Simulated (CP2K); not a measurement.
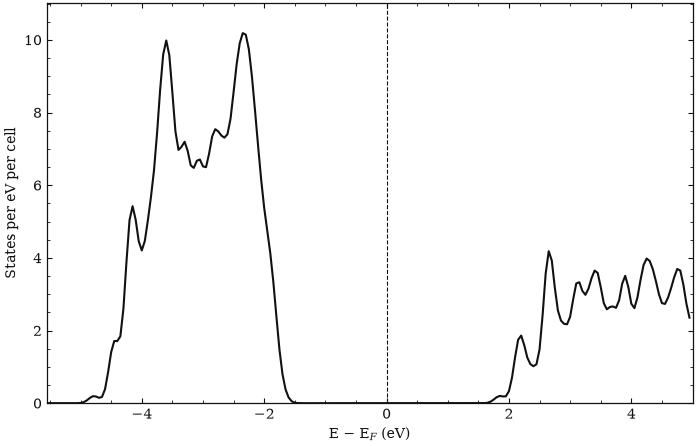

Density of states. Energies are counted from the Fermi level.

System: Ac₂O₃, space group P-3m1 (No. 164), 5 atoms in the cell.

```
Ac O
1.0
     4.08000    0.00000    0.00000
    -2.04000    3.53338    0.00000
     0.00000    0.00000    6.30000
Ac O
2 3
Direct
  0.66667 0.33333 0.76500
  0.33333 0.66667 0.23500
  0.66667 0.33333 0.37000
  0.33333 0.66667 0.63000
  0.00000 0.00000 0.00000
```

Level of theory: vdW-DF, AcPP1_POTENTIALS Ac GTH-PBE-q11; POTENTIAL_UZH O GTH-PBE-q6; DZVP-MOLOPT-GTH, DZVP-MOLOPT-PBE-GTH basis, no spin polarisation, no spin-orbit coupling, 6×6×4 k mesh in the self-consistent step, Gaussian smearing of 0.2 eV; code CP2K 2026.2.

**Is there a gap at the Fermi level, and how wide?**

There is a gap; over the k points computed it is 3.54 eV.

The density of states was taken with a broadening of 0.2 eV. The potentials were made for another functional. The basis of atomic orbitals isn't converged, which shifts gaps and empty levels. Spin-orbit coupling is left out, which matters for Ac. LDA, GGA and most meta-GGA functionals understate gaps. The cell is at 5 GPa in this functional.

Timing: the CP2K run behind this (5 atoms in its input) took 1.7 min on 2 threads of Intel Xeon 6975P-C (Granite Rapids). Launch command: `OMP_NUM_THREADS=2 cp2k.psmp -i ac2o3_dos.inp -o ac2o3_dos.out`. The host was shared, so the time is rough.
